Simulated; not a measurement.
# Where the states of 1H-WS₂ bilayer lie

1H-WS₂ bilayer; a = 3.122 Å in the plane. Computed with PBEsol (a plane-wave cutoff of 420 eV and 12 × 12 × 1 k-points). The curves are smoothed (Gaussian, σ = 0.14 eV). Zero is the top of the valence band.

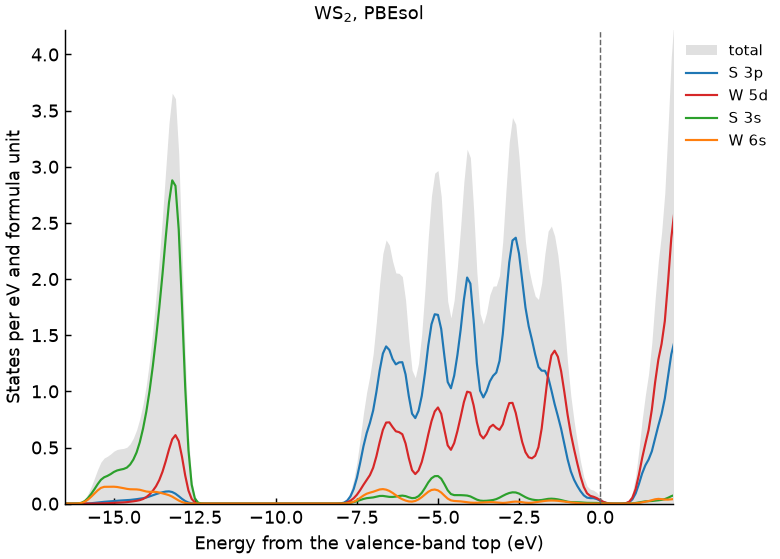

**Which shell makes up most of the top of the valence band?** Mainly W 5d (64 %) with S 3p (31 %), counted over the uppermost 1 eV.

**What are the lowest empty states made of?** A mix of W 5d (59 %) and S 3p (33 %), counted over 1.5 eV from the edge.

**Which shell gives the states between −15.9 and −12.6 eV, and how many electrons per formula unit do they hold?** Mainly S 3s (76 %) with W 5d (11 %); 4 electrons.

PBEsol as a rule gives too small a gap. The run has no spin–orbit coupling, which matters for W.

The run (SCF, states at listed k-points, fields at the nuclei and DOS, PBEsol, WS2, 6 atoms, k-mesh 12×12×1, cutoff 420 eV) took 13 s on 8 threads of Arm Neoverse N1, shared host.
